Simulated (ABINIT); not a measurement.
# Diamond (Fd-3m, 2 atoms a cell): a self-consistent loop beyond G0W0, cycle by cycle, part 3 of 3

Wanted: G0W0 and self-consistent gaps of Diamond (Fd-3m, 2 atoms a cell), with the cost of the cycles.

ABINIT 10.8.3; PBE and many-body steps on it, plane waves. Known limits of the many-body steps: not at the basis limit.

So far. Step 11 (Self-consistent COHSEX, cycle 3): Against the cycle before, the gap moves by +0.054 eV.

### 13. Screening, 8×8×8 mesh, 56 bands, screening to 217.7 eV

This step: RPA screening on PBE from quasiparticle energies and orbitals, plane waves, norm-conserving pseudopotentials.

File run.abi:

```
acell 3*1.0 Angstrom
rprim 
  -0.000000000000 1.783370000000 1.783370000000
  1.783370000000 -0.000000000000 1.783370000000
  1.783370000000 1.783370000000 0.000000000000
ntypat 1
znucl 6
natom 2
typat 1 1
xred 
  -0.000000000000 0.000000000000 0.000000000000
  0.250000000000 0.250000000000 0.250000000000
pp_dirpath "pseudos"
pseudos "C.upf"
ecut 37
ngkpt 8 8 8
nshiftk 1
shiftk 0 0 0
kptopt 1
chksymbreak 0
istwfk *1
occopt 1
irdwfk 1
optdriver 3
nband 56
ecuteps 8
inclvkb 2
awtr 1
symchi 1
gwcalctyp 27
nfreqre 1
nfreqim 0
irdqps 1
nqptdm 28
qptdm 
  0.1250000000 0.0000000000 0.0000000000
  0.2500000000 0.0000000000 0.0000000000
  0.3750000000 0.0000000000 0.0000000000
  0.5000000000 0.0000000000 0.0000000000
  0.1250000000 0.1250000000 0.0000000000
  0.2500000000 0.1250000000 0.0000000000
  0.3750000000 0.1250000000 0.0000000000
  0.5000000000 0.1250000000 0.0000000000
  -0.3750000000 0.1250000000 0.0000000000
  -0.2500000000 0.1250000000 0.0000000000
  -0.1250000000 0.1250000000 0.0000000000
  0.2500000000 0.2500000000 0.0000000000
  0.3750000000 0.2500000000 0.0000000000
  0.5000000000 0.2500000000 0.0000000000
  -0.3750000000 0.2500000000 0.0000000000
  -0.2500000000 0.2500000000 0.0000000000
  0.3750000000 0.3750000000 0.0000000000
  0.5000000000 0.3750000000 0.0000000000
  -0.3750000000 0.3750000000 0.0000000000
  0.5000000000 0.5000000000 0.0000000000
  0.3750000000 0.2500000000 0.1250000000
  0.5000000000 0.2500000000 0.1250000000
  -0.3750000000 0.2500000000 0.1250000000
  0.5000000000 0.3750000000 0.1250000000
  -0.3750000000 0.3750000000 0.1250000000
  -0.2500000000 0.3750000000 0.1250000000
  -0.3750000000 0.5000000000 0.1250000000
  -0.2500000000 0.5000000000 0.2500000000
indata_prefix "in"
outdata_prefix "out"
tmpdata_prefix "tmp"
```

File mrgscr.stdin:

```
2
merged
q0_SCR
out_SCR
1
```

Run with:

```
$ OMP_NUM_THREADS=1 mpirun -n 4 abinit run.abi > log; mrgscr < mrgscr.stdin
```

The log of the run:

```text
.Version 10.8.3 of ABINIT. v10.8.2 released Aug 2026.

 Symmetries : space group Fd -3 m (#227); Bravais cF (face-center cubic)
[... echo of the input left out ...]
== DATASET  1 ==================================================================
-   mpi_nproc: 4, omp_nthreads: 1 (-1 if OMP is not activated)

--- !DatasetInfo
iteration_state: {dtset: 1, }
dimensions: {natom: 2, nkpt: 29, mband: 56, nsppol: 1, nspinor: 1, nspden: 1, mpw: 869, }
cutoff_energies: {ecut:  37.0, pawecutdg:  -1.0, }
[...]
q-point number  1        q = ( 0.125000, 0.000000, 0.000000) [r.l.u.]
--------------------------------------------------------------------------------
[... chi0 elements left out ...]
  Average fulfillment of the sum rule on Im[epsilon] for q-point    2 :    114.94  [%]

--------------------------------------------------------------------------------
  q-point number  2        q = ( 0.250000, 0.000000, 0.000000) [r.l.u.]
--------------------------------------------------------------------------------
[... chi0 elements left out ...]
  Average fulfillment of the sum rule on Im[epsilon] for q-point    3 :    109.66  [%]

 [... 26 further q-points ...]
```

The job ended after 30 s (4 MPI ranks of Arm Neoverse V1, shared host; peak memory 0.6 GiB; 2 min of CPU time).

Numbers from this step:

```
plasma frequency                    : 31.18 eV
plane waves in the screening matrix : 65
```

This screening reads the quasiparticle levels of the cycle before.

### 14. Self-consistent COHSEX, cycle 4

This step: self-consistent COHSEX on PBE, plane waves, norm-conserving pseudopotentials.

run.abi: that of step 13 with these lines changed.

```diff
@@ -23,14 +23,10 @@
 irdwfk 1
-optdriver 3
+optdriver 4
 nband 56
-ecuteps 8
-inclvkb 2
-awtr 1
-symchi 1
 gwcalctyp 27
-nfreqre 1
-nfreqim 0
-irdqps 1
-nqptdm 28
-qptdm 
+ecutsigx 37
+symsigma 0
+nkptgw 29
+kptgw 
+  0.0000000000 0.0000000000 0.0000000000
   0.1250000000 0.0000000000 0.0000000000
@@ -63,2 +59,35 @@
   -0.2500000000 0.5000000000 0.2500000000
+bdgw 
+  1 18
+  1 18
+  1 18
+  1 18
+  1 18
+  1 18
+  1 18
+  1 18
+  1 18
+  1 18
+  1 18
+  1 18
+  1 18
+  1 18
+  1 18
+  1 18
+  1 18
+  1 18
+  1 18
+  1 18
+  1 18
+  1 18
+  1 18
+  1 18
+  1 18
+  1 18
+  1 18
+  1 18
+  1 18
+ecuteps 8
+irdscr 1
+irdqps 1
 indata_prefix "in"
```

Run with:

```
$ OMP_NUM_THREADS=1 mpirun -n 4 abinit run.abi > log
```

The log of the run:

```text
.Version 10.8.3 of ABINIT. v10.8.2 released Aug 2026.

 Symmetries : space group Fd -3 m (#227); Bravais cF (face-center cubic)
[... echo of the input left out ...]
== DATASET  1 ==================================================================
-   mpi_nproc: 4, omp_nthreads: 1 (-1 if OMP is not activated)

--- !DatasetInfo
iteration_state: {dtset: 1, }
dimensions: {natom: 2, nkpt: 29, mband: 56, nsppol: 1, nspinor: 1, nspden: 1, mpw: 869, }
cutoff_energies: {ecut:  37.0, pawecutdg:  -1.0, }
[...]
.  kptgw no:  3; Maximum DeltaE = (   0.014   0.000) for band index: 15
[...]
.  kptgw no: 28; Maximum DeltaE = (   0.014  -0.000) for band index:  7
.  kptgw no: 29; Maximum DeltaE = (   0.014  -0.000) for band index:  9

== END DATASET(S) ==============================================================
================================================================================

 -outvars: echo values of variables after computation  --------
           etotal      0.0000000000E+00
            nband          56
             nkpt          29
          spgroup         227
 [... the other variables as echoed above ...]

 Calculation completed.
```

Elapsed: 3.1 min, on 4 MPI ranks; peak memory 1.6 GiB.

This step gave:

* quasiparticle gap on the mesh: 6.713 eV
* gap of the density functional on the mesh: 4.190 eV
* k of the valence top: 0, 0, 0
* k of the conduction bottom: 0.375, 0.375, 0
* least direct quasiparticle gap on the computed points: 8.515 eV

Against the cycle before, the gap moves by +0.008 eV.

### 15. The runs together

Times are wall times on 4 MPI ranks of Arm Neoverse V1, shared host, good to a factor of about two. A run's time includes the screening step that it read.

```csv
run,mesh,bands,screening cutoff (eV),DFT gap (eV),gap on the mesh (eV),direct (eV),ε∞ used,time
G0W0,8×8×8,56,217.7,4.190,5.424,7.356,5.53,36 s
"self-consistent COHSEX, cycle 1",8×8×8,56,217.7,4.190,6.328,8.048,5.53,3.7 min
"self-consistent COHSEX, cycle 2",8×8×8,56,217.7,4.190,6.651,8.446,4.67,3.6 min
"self-consistent COHSEX, cycle 3",8×8×8,56,217.7,4.190,6.705,8.506,4.57,3.7 min
"self-consistent COHSEX, cycle 4",8×8×8,56,217.7,4.190,6.713,8.515,4.55,3.6 min
```

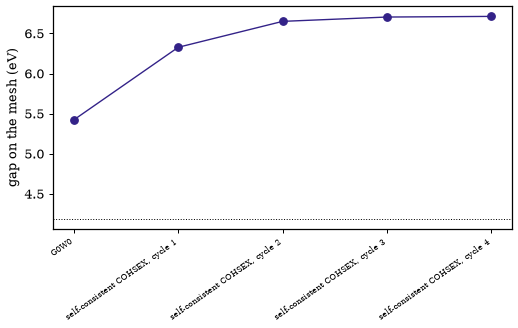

The gap through the cycles; the dotted line is the starting gap.

### 16. Results

```json
{
 "G0W0": "5.424 eV",
 "self-consistent COHSEX, cycle 1": "6.328 eV",
 "self-consistent COHSEX, cycle 2": "6.651 eV",
 "self-consistent COHSEX, cycle 3": "6.705 eV",
 "self-consistent COHSEX, cycle 4": "6.713 eV",
 "known limits": "not at the basis limit"
}
```

**Reading.** Only the bands that the input lists are updated; the others, empty or deep, keep the functional's energies or take a rigid shift. Self-consistent COHSEX ends at 6.71 eV, +1.29 eV from G0W0, after 4 cycles that took 14 min beside the first screening; the last moved the gap by 0.008 eV. Against experiment, by self-consistent COHSEX, cycle 4: the gap of 6.71 eV lies +1.24 eV from the measured 5.47 eV (kind not stated, quoted 2024); the gap of 6.71 eV lies +1.21 eV from the measured 5.5 eV (kind not stated, quoted 2019). These are gaps on the mesh, at modest bands and cutoff. The calculation has static nuclei and no excitons; a measured gap holds zero-point and thermal motion, which mostly lowers it. Bands and cutoff are finite, so the gap is not at the basis limit. The miss can reach some tenths of an eV and take either sign; the mesh is an error of its own. In the updated screening the q = 0 part is built from Kohn-Sham bands under a rigid shift, the other q from the quasiparticle levels.

[Paths, hosts, dates, memory and timing lines, banners, echoed tables and standing remarks are left out of the program output.]

[Logs are printed without paths, hosts, clocks, repeated set-up lines and the standing remarks that a program may print on its own settings, such as how far it seeks lower states.]

[Runs of the session that timed out or met a known fault of the program may be left out.]

[Hosts, paths, dates, database ids (printed as entryN), source tags and the programs' standing remarks are cut or masked in the printed files.]

[G0W0 gaps are taken among the corrected bands and points alone; a level outside them can change the order at an edge.]

[Where the unnamed code stands beside ABINIT at settings called matched, ABINIT's density can come from a denser mesh and the files from another edition; pairs whose starting gaps differed by over 0.03 eV were left out, so agreement reads better than it is.]
